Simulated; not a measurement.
## Geometry relaxation, with input and output: Zn₁₂N₂O₁₃ (part 1 of 3)

The run: geometry relaxation of Zn₁₂N₂O₁₃ (slab, 27 atoms in the cell). Method and program: DFT PBE+D3(BJ), scalar-relativistic, plane waves, PAW, no spin polarisation.

The structure derives from an entry of the Crystallography Open Database. The input holds or restrains some coordinates. Forces given for the steps count only the free coordinates. It belongs to a series of runs on one base structure; here: 1 N2O a cell, donor, over a hollow Zn-O-Zn site. Figures and captions count atoms from 1; the log counts them from 0 in places.

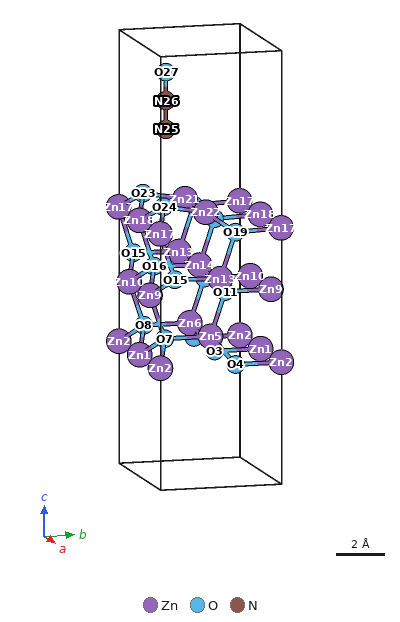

*The structure as given in the input (ball-and-stick view of the cell of the calculation, with the vacuum cut short, seen slightly off an axis; atoms are numbered from 1 in the order of the input). An atom can appear more than once, as a periodic image.*

**Input**
```yaml
crystal:
  lattice:
    - [6.5094894487, 0.0, 0.0]
    - [0.0, 5.2564237859, 0.0]
    - [0.0, 0.0, 27.0148470996]
  atoms:
    - { symbol: Zn, position: [0.5, 0.9983827814, 0.2961334547] }
    - { symbol: Zn, position: [0.0, 0.9983827814, 0.2961334547] }
    - { symbol: O, position: [0.5, 0.6195172186, 0.2961334547] }
    - { symbol: O, position: [0.0, 0.6195172186, 0.2961334547] }
    - { symbol: Zn, position: [0.75, 0.4983827814, 0.3309129916] }
    - { symbol: Zn, position: [0.25, 0.4983827814, 0.3309129916] }
    - { symbol: O, position: [0.75, 0.1195172186, 0.3309129916] }
    - { symbol: O, position: [0.25, 0.1195172186, 0.3309129916] }
    - { symbol: Zn, position: [0.75, 0.9983827814, 0.4004720654] }
    - { symbol: Zn, position: [0.25, 0.9983827814, 0.4004720654] }
    - { symbol: O, position: [0.75, 0.6195172186, 0.4004720654] }
    - { symbol: O, position: [0.25, 0.6195172186, 0.4004720654] }
    - { symbol: Zn, position: [0.0, 0.4942166944, 0.4327758408] }
    - { symbol: Zn, position: [0.5, 0.4942166944, 0.4327758408] }
    - { symbol: O, position: [0.0, 0.116977469, 0.4346506386] }
    - { symbol: O, position: [0.5, 0.116977469, 0.4346506386] }
    - { symbol: Zn, position: [0.0, 0.9960886853, 0.5079280595] }
    - { symbol: Zn, position: [0.5, 0.9960886853, 0.5079280595] }
    - { symbol: O, position: [0.0, 0.6180923171, 0.5045796878] }
    - { symbol: O, position: [0.5, 0.6180923171, 0.5045796878] }
    - { symbol: Zn, position: [0.25, 0.4590729055, 0.5270668812] }
    - { symbol: Zn, position: [0.75, 0.4590729055, 0.5270668812] }
    - { symbol: O, position: [0.25, 0.1107480629, 0.5390573542] }
    - { symbol: O, position: [0.75, 0.1107480629, 0.5390573542] }
    - { symbol: "N", position: [0.0833333333, 0.3577513027, 0.6301183915] }
    - { symbol: "N", position: [0.0833333333, 0.3577513027, 0.6756452085] }
    - { symbol: O, position: [0.0833333333, 0.3577513027, 0.7203613602] }
basis:
  ecutwfc: 420
kpoints:
  mp_grid: { grid: [3, 3, 1] }
hamiltonian:
  xc: pbe
  dispersion: d3bj
scf:
  occupations: { method: gaussian, width: 0.05 }
output:
  forces: true
  eigenvalues: true
relax:
  adjacent_minimum: "off"
  f_tol: 0.04
  max_steps: 100
  constraints: [{ sites: [0, 1, 2, 3, 4, 5, 6, 7, 8, 9, 10, 11] }]
efield:
  axis: 3
  dipole_correction: true
  ramp_width: 0.04
```

Command:
```bash
dft run input.yaml --threads 4 --pin off --max-ram 10240MiB --backend cpu --events-out ev --progress --plain --runs-dir out
```

**Output**
```
Engine: dft, x86_64-unknown-linux-gnu
Pseudopotentials: kind: paw
Pseudopotential: Zn, paw, valence charge 12, recommended cutoff 420 eV (normal), Zn.paw
Pseudopotential: O, paw, valence charge 6, recommended cutoff 420 eV (normal), O.paw
Pseudopotential: N, paw, valence charge 5, recommended cutoff 420 eV (normal), N.paw
Functional definition: PBE
  parameter kappa = 0.804
  parameter beta = 0.06672455060314922
  exchange = pbe_x(kappa = kappa, mu = beta*pi^2/3)
  correlation = pbe_c(beta = beta)
Crystal: 27 atoms, lattice volume = 924.357 Å³
Basis set: ecut = 420 eV, 18015 PW (Γ), exchange–correlation on 90×72×384 points (8 copies of the dense FFT grid, shifted against one another)
Bands: 143, of which v1, the nominal top of the filled ones, is band 116 counted from 1 (115 counted from 0)
Symmetry: 1 space group operations
Space group: P1 (ITA 1), of the structure as read, at distance tolerance 9.7e-5 Å
k-points: 5 of 9 (time reversal used)
Non-local potential: Zn, projectors of the file, l = 0: 2, l = 1: 2, l = 2: 3, l = 3: 1
Non-local potential: O, projectors of the file, l = 0: 2, l = 1: 2, l = 2: 1
Non-local potential: N, projectors of the file, l = 0: 2, l = 1: 2, l = 2: 1
PAW form: soft (Blöchl's): semilocal exchange-correlation on the pseudo side does not see the compensation charge
PAW one-centre angular grid: Zn, 590 points (default); XC on 64 Gauss nodes
PAW one-centre angular grid: O, 110 points (default); XC on 64 Gauss nodes
PAW one-centre angular grid: N, 110 points (default); XC on 64 Gauss nodes
Initial density: superposition of atomic densities (neutral atoms: chi_scale 0, normalization atom), corrected by the library's trained network
Initial wavefunctions: pseudopotential atomic-orbital guess
Functional: x = pbe(κ = 0.804, μ = 0.2195149727645171), c = pbe(β = 0.06672455060314922)
SCF iter   1: F=—  HF=-47974.377600 eV  |F-HF|=—  |Δ(HF+E_count)|=         —  Δρ=3.00e-3  dr2=1.71e-1  ethr=1.77e-3  p=-0.152 e·Å  D=-2.97e-2 V/Å  ΔV_dip=0.80 eV  dr2_dipole=4.58e-4  V_vac-E_F(+/−)=5.49/4.69 eV  ⟨swp⟩=7.4  Hψ=3267  notcnv=0  defer=68
efield: sawtooth ramp at fractional position 0.9882 (placed from the atoms, in the widest stretch of the axis that holds none; the zero of the levels goes with the place), width 0.0400; the density the first Hamiltonian is built on has a dipole p = -0.152 e·Å; the dipole correction subtracts the counter field D = -2.97e-2 V/Å, which shifts the + side's vacuum level by +0.80 eV against the − side's; the planar-averaged density in the ramp window peaks in size at 1.3e-5 e/Å³
preconditioner: auto → Resta (q_TF=auto, 2.167 Å⁻¹)  ε∞=3.6  [insulator: Δε(μ)=0.705 eV  Ē_g=11.603 eV  σ=0.050 eV  W_gap=1.00  n_scr=152 (ndim 8)  ℏωp=18.6 eV  f_vac=0.619  D(μ)=0.00/eV (n_scr^D=0)  ε∞_Penn≈3.6  vacuum switching on, ρ_ref=9.8e-3 e/Å³]
SCF iter   2: F=—  HF=-47974.341505 eV  |F-HF|=—  |Δ(HF+E_count)|=   3.61e-2  Δρ=1.82e-3  dr2=3.70e-2  ethr=7.36e-5  p=-0.126 e·Å  D=-2.47e-2 V/Å  ΔV_dip=0.67 eV  dr2_dipole=2.95e-3  V_vac-E_F(+/−)=5.36/4.70 eV  ⟨swp⟩=2.0  Hψ=1434  notcnv=0  defer=106
SCF iter   3: F=—  HF=-47974.334714 eV  |F-HF|=—  |Δ(HF+E_count)|=   6.79e-3  Δρ=1.38e-3  dr2=3.08e-2  ethr=1.59e-5  p=-0.067 e·Å  D=-1.31e-2 V/Å  ΔV_dip=0.35 eV  dr2_dipole=2.71e-4  V_vac-E_F(+/−)=5.08/4.72 eV  ⟨swp⟩=3.0  Hψ=1222  notcnv=0  defer=106
SCF iter   4: F=—  HF=-47974.331847 eV  |F-HF|=—  |Δ(HF+E_count)|=   2.87e-3  Δρ=1.17e-3  dr2=1.70e-2  ethr=1.33e-5  p=-0.074 e·Å  D=-1.45e-2 V/Å  ΔV_dip=0.39 eV  dr2_dipole=1.12e-3  V_vac-E_F(+/−)=5.11/4.72 eV  ⟨swp⟩=2.2  Hψ=1428  notcnv=0  defer=106
SCF iter   5: F=—  HF=-47974.329413 eV  |F-HF|=—  |Δ(HF+E_count)|=   2.43e-3  Δρ=2.85e-4  dr2=7.24e-4  ethr=7.35e-6  p=-0.052 e·Å  D=-1.02e-2 V/Å  ΔV_dip=0.27 eV  dr2_dipole=2.99e-5  V_vac-E_F(+/−)=5.00/4.73 eV  ⟨swp⟩=2.0  Hψ=1086  notcnv=0  defer=106
SCF iter   6: F=—  HF=-47974.329634 eV  |F-HF|=—  |Δ(HF+E_count)|=   2.21e-4  Δρ=9.55e-5  dr2=7.89e-5  ethr=3.12e-7  p=-0.045 e·Å  D=-8.75e-3 V/Å  ΔV_dip=0.24 eV  dr2_dipole=1.30e-6  V_vac-E_F(+/−)=4.97/4.73 eV  ⟨swp⟩=2.0  Hψ=1388  notcnv=0  defer=108
SCF iter   7: F=-47974.329652 eV  HF=-47974.329662 eV  |F-HF|=9.34e-6  |Δ(HF+E_count)|=   2.77e-5  Δρ=5.54e-5  dr2=2.58e-5  ethr=1.72e-8  p=-0.043 e·Å  D=-8.47e-3 V/Å  ΔV_dip=0.23 eV  dr2_dipole=7.24e-8  V_vac-E_F(+/−)=4.96/4.73 eV  ⟨swp⟩=20.6  Hψ=4369  notcnv=0
SCF 1 converged in 7 iterations: F = -47974.329652 eV  dr2 = 2.58e-5
  greatest PAW one-centre occupation: 0.988 electrons in one spin orbital (limit 2), on the Zn atom at site 0 (counted from 0), in its partial waves of l = 2
relax step   1: F+E_penalty+E_count = -47974.32965220 eV  Δ(F+E_penalty+E_count) = +0.000e0 eV  max|allowed force component| = 7.379e0 eV/Å  Δτ_max = 0.0000 Å  (7 SCF iters, dr2 threshold 4.00e-5 eV, accepted)
Initial density: handed on by an earlier stage of this run
Initial wavefunctions: those handed on with the density
iter 1 solved again at ethr=8.83e-5 eV; its pass at ethr=3.10e-3 eV (dr2=2.05e-1 eV) is discarded
SCF iter   1: F=—  HF=-47974.790987 eV  |F-HF|=—  |Δ(HF+E_count)|=         —  Δρ=6.55e-3  dr2=2.06e-1  ethr=8.83e-5  p=-0.043 e·Å  D=-8.47e-3 V/Å  ΔV_dip=0.23 eV  dr2_dipole=6.93e-5  V_vac-E_F(+/−)=4.96/4.73 eV  ⟨swp⟩=1.4  Hψ=3062  notcnv=0  defer=99
efield: sawtooth ramp at fractional position 0.9882 (handed on by an earlier solve), width 0.0400; the density the first Hamiltonian is built on has a dipole p = -0.043 e·Å; the dipole correction subtracts the counter field D = -8.47e-3 V/Å, which shifts the + side's vacuum level by +0.23 eV against the − side's; the planar-averaged density in the ramp window peaks in size at 4.8e-6 e/Å³
preconditioner: auto → Resta (q_TF=auto, 2.167 Å⁻¹)  ε∞=3.6  [insulator: Δε(μ)=0.724 eV  Ē_g=11.511 eV  σ=0.050 eV  W_gap=1.00  n_scr=152 (ndim 8)  ℏωp=18.6 eV  f_vac=0.619  D(μ)=0.00/eV (n_scr^D=0)  ε∞_Penn≈3.6  vacuum switching on, ρ_ref=9.6e-3 e/Å³]
SCF iter   2: F=—  HF=-47974.736252 eV  |F-HF|=—  |Δ(HF+E_count)|=   5.47e-2  Δρ=2.93e-3  dr2=4.63e-2  ethr=8.83e-5  p=-0.036 e·Å  D=-7.14e-3 V/Å  ΔV_dip=0.19 eV  dr2_dipole=5.10e-4  V_vac-E_F(+/−)=4.92/4.73 eV  ⟨swp⟩=2.0  Hψ=1216  notcnv=0  defer=99
SCF iter   3: F=—  HF=-47974.735643 eV  |F-HF|=—  |Δ(HF+E_count)|=   6.09e-4  Δρ=2.28e-3  dr2=5.67e-2  ethr=2.00e-5  p=-0.081 e·Å  D=-1.58e-2 V/Å  ΔV_dip=0.43 eV  dr2_dipole=2.88e-3  V_vac-E_F(+/−)=5.14/4.71 eV  ⟨swp⟩=2.0  Hψ=1435  notcnv=0  defer=101
SCF iter   4: F=—  HF=-47974.727778 eV  |F-HF|=—  |Δ(HF+E_count)|=   7.86e-3  Δρ=6.14e-4  dr2=3.33e-3  ethr=2.00e-5  p=-0.047 e·Å  D=-9.27e-3 V/Å  ΔV_dip=0.25 eV  dr2_dipole=6.07e-5  V_vac-E_F(+/−)=4.98/4.73 eV  ⟨swp⟩=2.0  Hψ=1222  notcnv=0  defer=101
SCF iter   5: F=—  HF=-47974.727293 eV  |F-HF|=—  |Δ(HF+E_count)|=   4.85e-4  Δρ=2.05e-4  dr2=2.06e-4  ethr=1.44e-6  p=-0.052 e·Å  D=-1.02e-2 V/Å  ΔV_dip=0.28 eV  dr2_dipole=5.15e-6  V_vac-E_F(+/−)=5.01/4.73 eV  ⟨swp⟩=2.0  Hψ=1206  notcnv=0  defer=101
SCF iter   6: F=-47974.727289 eV  HF=-47974.727288 eV  |F-HF|=1.33e-6  |Δ(HF+E_count)|=   5.20e-6  Δρ=3.92e-5  dr2=1.18e-5  ethr=4.31e-8  p=-0.050 e·Å  D=-9.74e-3 V/Å  ΔV_dip=0.26 eV  dr2_dipole=1.77e-7  V_vac-E_F(+/−)=4.99/4.73 eV  ⟨swp⟩=15.8  Hψ=3994  notcnv=0
SCF 2 converged in 6 iterations: F = -47974.727289 eV  dr2 = 1.18e-5
  greatest PAW one-centre occupation: 0.988 electrons in one spin orbital (limit 2), on the Zn atom at site 1 (counted from 0), in its partial waves of l = 2
relax step   2: F+E_penalty+E_count = -47974.72728904 eV  Δ(F+E_penalty+E_count) = -3.976e-1 eV  max|allowed force component| = 2.351e0 eV/Å  Δτ_max = 0.1941 Å  (6 SCF iters, dr2 threshold 1.00e-4 eV, accepted)
[... from here on the SCF iterations and repeated set-up lines of each step are left out, up to the last step ...]
SCF 3 converged in 6 iterations: F = -47974.772890 eV  dr2 = 2.63e-5
relax step   3: F+E_penalty+E_count = -47974.77288951 eV  Δ(F+E_penalty+E_count) = -4.560e-2 eV  max|allowed force component| = 1.281e0 eV/Å  Δτ_max = 0.1948 Å  (6 SCF iters, dr2 threshold 1.00e-4 eV, accepted)
SCF 4 converged in 6 iterations: F = -47974.800681 eV  dr2 = 1.49e-5
relax step   4: F+E_penalty+E_count = -47974.80068142 eV  Δ(F+E_penalty+E_count) = -2.779e-2 eV  max|allowed force component| = 7.013e-1 eV/Å  Δτ_max = 0.2000 Å  (6 SCF iters, dr2 threshold 1.00e-4 eV, accepted)
SCF 5 converged in 6 iterations: F = -47974.811107 eV  dr2 = 1.36e-5
relax step   5: F+E_penalty+E_count = -47974.81110676 eV  Δ(F+E_penalty+E_count) = -1.043e-2 eV  max|allowed force component| = 9.885e-1 eV/Å  Δτ_max = 0.1950 Å  (6 SCF iters, dr2 threshold 1.00e-4 eV, accepted)
SCF 6 converged in 6 iterations: F = -47974.839203 eV  dr2 = 1.64e-5
relax step   6: F+E_penalty+E_count = -47974.83920341 eV  Δ(F+E_penalty+E_count) = -2.810e-2 eV  max|allowed force component| = 3.154e-1 eV/Å  Δτ_max = 0.1923 Å  (6 SCF iters, dr2 threshold 1.00e-4 eV, accepted)
SCF 7 converged in 7 iterations: F = -47974.856179 eV  dr2 = 8.16e-6
relax step   7: F+E_penalty+E_count = -47974.85617931 eV  Δ(F+E_penalty+E_count) = -1.698e-2 eV  max|allowed force component| = 1.863e-1 eV/Å  Δτ_max = 0.2000 Å  (7 SCF iters, dr2 threshold 1.01e-5 eV, accepted)
SCF 8 converged in 9 iterations: F = -47974.863737 eV  dr2 = 1.62e-8
relax step   8: F+E_penalty+E_count = -47974.86373725 eV  Δ(F+E_penalty+E_count) = -7.558e-3 eV  max|allowed force component| = 8.019e-1 eV/Å  Δτ_max = 0.1955 Å  (9 SCF iters, dr2 threshold 3.53e-6 eV, accepted)
SCF 9 converged in 7 iterations: F = -47974.889874 eV  dr2 = 9.96e-6
relax step   9: F+E_penalty+E_count = -47974.88987424 eV  Δ(F+E_penalty+E_count) = -2.614e-2 eV  max|allowed force component| = 1.258e-1 eV/Å  Δτ_max = 0.2000 Å  (7 SCF iters, dr2 threshold 1.00e-4 eV, accepted)
SCF 10 converged in 9 iterations: F = -47974.904466 eV  dr2 = 3.67e-8
relax step  10: F+E_penalty+E_count = -47974.90446629 eV  Δ(F+E_penalty+E_count) = -1.459e-2 eV  max|allowed force component| = 2.858e-1 eV/Å  Δτ_max = 0.1978 Å  (9 SCF iters, accepted)
SCF 11 converged in 10 iterations: F = -47974.917467 eV  dr2 = 1.49e-8
relax step  11: F+E_penalty+E_count = -47974.91746681 eV  Δ(F+E_penalty+E_count) = -1.300e-2 eV  max|allowed force component| = 1.560e-1 eV/Å  Δτ_max = 0.2000 Å  (10 SCF iters, dr2 threshold 5.10e-6 eV, accepted)
SCF 12 converged in 7 iterations: F = -47974.923141 eV  dr2 = 4.90e-6
relax step  12: F+E_penalty+E_count = -47974.92314148 eV  Δ(F+E_penalty+E_count) = -5.675e-3 eV  max|allowed force component| = 7.542e-2 eV/Å  Δτ_max = 0.1604 Å  (7 SCF iters, dr2 threshold 7.25e-6 eV, accepted)
SCF 13 converged in 8 iterations: F = -47974.924511 eV  dr2 = 4.44e-8
relax step  13: F+E_penalty+E_count = -47974.92451074 eV  Δ(F+E_penalty+E_count) = -1.369e-3 eV  max|allowed force component| = 7.954e-2 eV/Å  Δτ_max = 0.1002 Å  (8 SCF iters, accepted)
SCF 14 converged in 8 iterations: F = -47974.927221 eV  dr2 = 6.65e-8
relax step  14: F+E_penalty+E_count = -47974.92722127 eV  Δ(F+E_penalty+E_count) = -2.711e-3 eV  max|allowed force component| = 1.740e-1 eV/Å  Δτ_max = 0.1125 Å  (8 SCF iters, accepted)
SCF 15 converged in 6 iterations: F = -47974.928736 eV  dr2 = 1.43e-6
relax step  15: F+E_penalty+E_count = -47974.92873641 eV  Δ(F+E_penalty+E_count) = -1.515e-3 eV  max|allowed force component| = 2.174e-1 eV/Å  Δτ_max = 0.0952 Å  (6 SCF iters, dr2 threshold 3.03e-5 eV, accepted)
SCF 16 converged in 5 iterations: F = -47974.929698 eV  dr2 = 1.68e-5
relax step  16: F+E_penalty+E_count = -47974.92969783 eV  Δ(F+E_penalty+E_count) = -9.614e-4 eV  max|allowed force component| = 8.376e-2 eV/Å  Δτ_max = 0.0692 Å  (5 SCF iters, dr2 threshold 4.72e-5 eV, accepted)
SCF 17 converged in 8 iterations: F = -47974.929961 eV  dr2 = 3.12e-9
relax step  17: F+E_penalty+E_count = -47974.92996101 eV  Δ(F+E_penalty+E_count) = -2.632e-4 eV  max|allowed force component| = 1.957e-2 eV/Å  Δτ_max = 0.0224 Å  (8 SCF iters, accepted)
SCF iter   1: F=—  HF=-47974.937441 eV  |F-HF|=—  |Δ(HF+E_count)|=         —  Δρ=4.14e-3  dr2=4.09e-2  ethr=1.55e-4  p=0.031 e·Å  D=6.08e-3 V/Å  ΔV_dip=-0.16 eV  dr2_dipole=6.22e-7  V_vac-E_F(+/−)=4.57/4.74 eV  ⟨swp⟩=4.0  Hψ=2185  notcnv=0  defer=108
efield: sawtooth ramp at fractional position 0.9882 (handed on by an earlier solve), width 0.0400; the density the first Hamiltonian is built on has a dipole p = 0.031 e·Å; the dipole correction subtracts the counter field D = 6.08e-3 V/Å, which shifts the + side's vacuum level by -0.16 eV against the − side's; the planar-averaged density in the ramp window peaks in size at 5.1e-6 e/Å³
preconditioner: auto → Resta (q_TF=auto, 2.167 Å⁻¹)  ε∞=3.6  [insulator: Δε(μ)=0.729 eV  Ē_g=11.562 eV  σ=0.050 eV  W_gap=1.00  n_scr=152 (ndim 8)  ℏωp=18.6 eV  f_vac=0.621  D(μ)=0.00/eV (n_scr^D=0)  ε∞_Penn≈3.6  vacuum switching on, ρ_ref=9.7e-3 e/Å³]
SCF iter   2: F=—  HF=-47974.930828 eV  |F-HF|=—  |Δ(HF+E_count)|=   6.61e-3  Δρ=2.01e-3  dr2=9.78e-3  ethr=1.76e-5  p=0.034 e·Å  D=6.64e-3 V/Å  ΔV_dip=-0.18 eV  dr2_dipole=3.94e-5  V_vac-E_F(+/−)=4.56/4.74 eV  ⟨swp⟩=2.0  Hψ=1428  notcnv=0  defer=108
SCF iter   3: F=—  HF=-47974.930896 eV  |F-HF|=—  |Δ(HF+E_count)|=   6.78e-5  Δρ=9.94e-4  dr2=6.65e-3  ethr=4.21e-6  p=0.025 e·Å  D=4.88e-3 V/Å  ΔV_dip=-0.13 eV  dr2_dipole=5.26e-5  V_vac-E_F(+/−)=4.60/4.74 eV  ⟨swp⟩=3.0  Hψ=1183  notcnv=0  defer=108
SCF iter   4: F=—  HF=-47974.929980 eV  |F-HF|=—  |Δ(HF+E_count)|=   9.16e-4  Δρ=2.82e-4  dr2=6.40e-4  ethr=2.87e-6  p=0.029 e·Å  D=5.76e-3 V/Å  ΔV_dip=-0.16 eV  dr2_dipole=8.62e-6  V_vac-E_F(+/−)=4.58/4.74 eV  ⟨swp⟩=2.0  Hψ=1067  notcnv=0  defer=108
SCF iter   5: F=—  HF=-47974.929897 eV  |F-HF|=—  |Δ(HF+E_count)|=   8.34e-5  Δρ=8.01e-5  dr2=2.85e-5  ethr=2.76e-7  p=0.028 e·Å  D=5.42e-3 V/Å  ΔV_dip=-0.15 eV  dr2_dipole=8.83e-8  V_vac-E_F(+/−)=4.59/4.74 eV  ⟨swp⟩=2.0  Hψ=1039  notcnv=0  defer=108
SCF iter   6: F=—  HF=-47974.930238 eV  |F-HF|=—  |Δ(HF+E_count)|=   3.42e-4  Δρ=1.67e-5  dr2=1.69e-6  ethr=1.23e-8  p=0.027 e·Å  D=5.31e-3 V/Å  ΔV_dip=-0.14 eV  dr2_dipole=1.62e-9  V_vac-E_F(+/−)=4.59/4.74 eV  ⟨swp⟩=2.2  Hψ=1178  notcnv=0  defer=108
SCF iter   7: F=—  HF=-47974.930239 eV  |F-HF|=—  |Δ(HF+E_count)|=   1.13e-6  Δρ=1.26e-5  dr2=1.28e-6  ethr=7.29e-10  p=0.027 e·Å  D=5.29e-3 V/Å  ΔV_dip=-0.14 eV  dr2_dipole=2.16e-10  V_vac-E_F(+/−)=4.59/4.74 eV  ⟨swp⟩=2.0  Hψ=1187  notcnv=0  defer=108
SCF iter   8: F=-47974.930239 eV  HF=-47974.930239 eV  |F-HF|=1.32e-8  |Δ(HF+E_count)|=   2.06e-7  Δρ=2.11e-6  dr2=3.30e-8  ethr=4.31e-11  p=0.027 e·Å  D=5.29e-3 V/Å  ΔV_dip=-0.14 eV  dr2_dipole=1.75e-10  V_vac-E_F(+/−)=4.59/4.74 eV  ⟨swp⟩=11.8  Hψ=4069  notcnv=0
SCF 18 converged in 8 iterations: F = -47974.930239 eV  dr2 = 3.30e-8
relax step  18: F+E_penalty+E_count = -47974.93023911 eV  Δ(F+E_penalty+E_count) = -2.781e-4 eV  max|allowed force component| = 3.628e-2 eV/Å  Δτ_max = 0.0810 Å  (8 SCF iters, accepted)
```

The PBE+D3(BJ) relaxation behind this (27 atoms in its input) needed 6.3 min (wall time) on 4 threads of AMD EPYC 7R43 (Zen 3), with a peak memory of 2.8 GiB. The host was shared with other jobs. The program was a development build.
